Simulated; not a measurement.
# Ga₂O₃: how the Seebeck coefficient falls with doping

Ga₂O₃ in the trigonal space group R3̄c, with a = 4.997 Å and c = 13.451 Å. Bands from Quantum ESPRESSO (PBEsol and spin–orbit coupling, 12 × 12 × 12 k-points) were interpolated to a fine mesh. The Boltzmann equation is solved for rigid bands with a constant relaxation time τ.

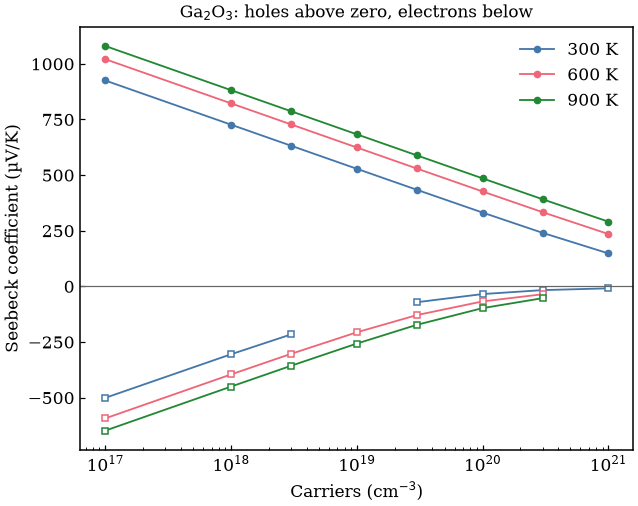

With 10²⁰ carriers per cm³ at 300 K, holes give 332 µV/K and electrons −35 µV/K. The larger value goes with the band edge that holds more states: the density-of-states masses at 300 K are 7.0 m_e for holes and 0.23 m_e for electrons, all valleys counted. Heating from 300 to 900 K raises |S| at every doping shown. Points that the mesh of k-points doesn't resolve are missing.

Unless a measurement is named, the values are calculated.

Wall times in the study that this comes from, which may hold more runs than are used here (Quantum ESPRESSO's pw.x, Ga2O3, 10 atoms, cutoff 84 Ry), all on 8 MPI ranks of Arm Neoverse N1, shared host:

| run | level | k-mesh | dense mesh | runs | wall time |
| --- | --- | --- | --- | --- | --- |
| SCF | PBEsol | 6×6×6 | – | 2 | 78 to 100 s each |
| SCF | PBEsol, spin-orbit | 6×6×6 | – | 1 | 7.5 min |
| states at fixed density | PBEsol, spin-orbit | 12×12×12 | 12×12×12 | 1 | 25 min |
| bands at fixed density | PBEsol, spin-orbit | – | – | 2 | 3 to 21 min each |

Each time is that of one step. Some steps read the files of earlier runs, which need not all be listed here.

[This study's Quantum ESPRESSO runs used version 7.5.]
